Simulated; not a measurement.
**B2W: density, localisation and related maps**

The calculation's input:

```
crystal:
  lattice:
    - [3.0200014205, 0.0, 0.0]
    - [-1.5100007103, 2.6153979496, 0.0]
    - [0.0, 0.0, 3.05]
  atoms:
    - { symbol: B, position: [0.3333333333, 0.6666666667, 0.5] }
    - { symbol: B, position: [0.6666666667, 0.3333333333, 0.5] }
    - { symbol: W, position: [0.0, 0.0, 0.0] }
basis:
  ecutwfc: 420
kpoints:
  mp_grid: { grid: [18, 18, 14] }
hamiltonian:
  xc: pbesol
scf:
  occupations: { method: gaussian, width: 0.1 }
output:
  forces: true
  stress: true
  eigenvalues: true
  populations: true
  write_density: true
  write_potential: true
  elf: true
  volumetric_format: npy
```

Run with:

```sh
dft run input.yaml --threads 1 --pin off --max-ram 2560MiB --backend cpu --events-out ev --progress --plain --runs-dir out
```

Below, planes, directions and counts refer to the conventional cell (a = 3.02 Å, b = 3.02 Å, c = 3.05 Å, α = 90.00°, β = 90.00°, γ = 120.00°).

Space group P6/mmm; computed pressure about 30 GPa in this cell.

Computed with DFT PBEsol, scalar-relativistic, plane waves, PAW.

The density is the valence pseudo-density of a PAW calculation; it isn't the true density close to the nuclei.

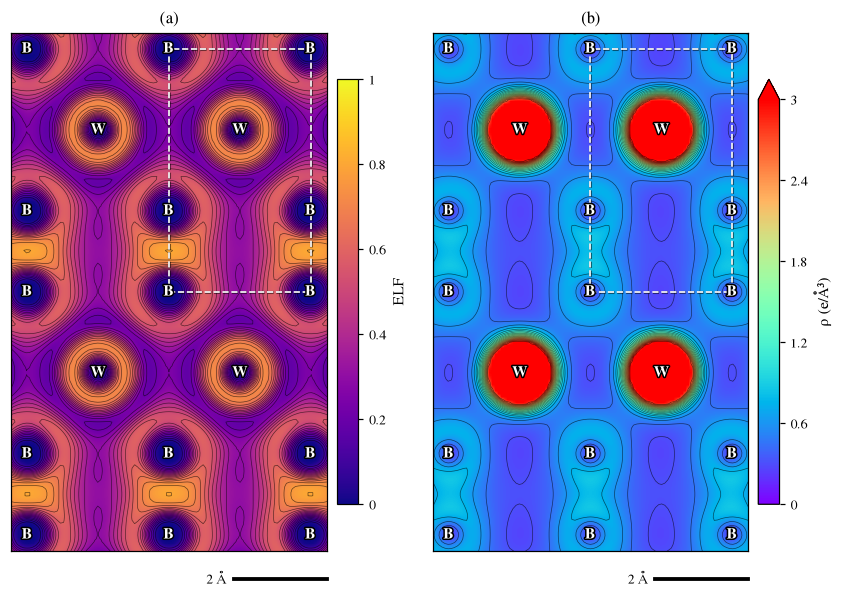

Figure 1. (a) electron localisation function; (b) valence charge density (pseudo) on the (110) plane of the conventional cell.

Read the bonding off the picture.

Answer. The plane passes through B and W nuclei.
B–B (1.74 Å): ρ at the midpoint is about 0.81 e/Å³; the ELF peaks at about 0.80 between the atoms.
B–W (2.32 Å): ρ at the midpoint is about 0.53 e/Å³; the ELF peaks at about 0.60 in the valence shell of B, 0.8 Å from its nucleus, and is about 0.25 at the midpoint (no shared electron pair shows on this line).
Between the atoms the lowest density in this plane is 0.27 e/Å³.
The features right at W lie inside the PAW spheres, where the map follows smoothed inner orbitals and isn't to be read closely.

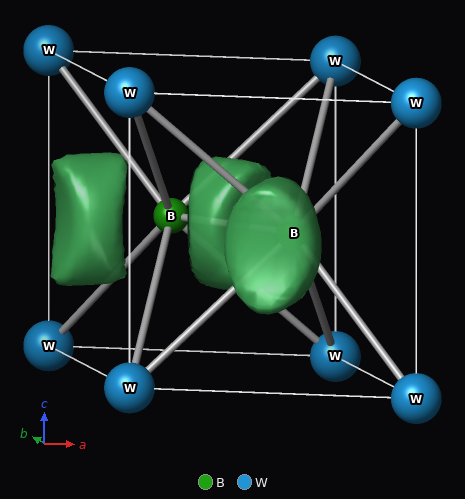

Figure 2. Isosurface of the electron localisation function at 0.65 (green), seen slightly off an axis. Core shells and regions of very low density are left out. Sticks mark near contacts.

Describe the localisation domains.

Answer. The ELF exceeds this value in three regions between bonded B–B atoms, counted in one cell of 3 atoms. Regions shared between cells count once.

Does the calculation give a band gap?

Answer. It is gapless in this calculation (a metal or semimetal).

A run of the PBEsol single point behind this (3 atoms in its input) took 8.1 s of wall time on one thread of Arm Neoverse V1, with a peak memory of 0.37 GiB. The host was shared, so the time is rough. The program was a development build.
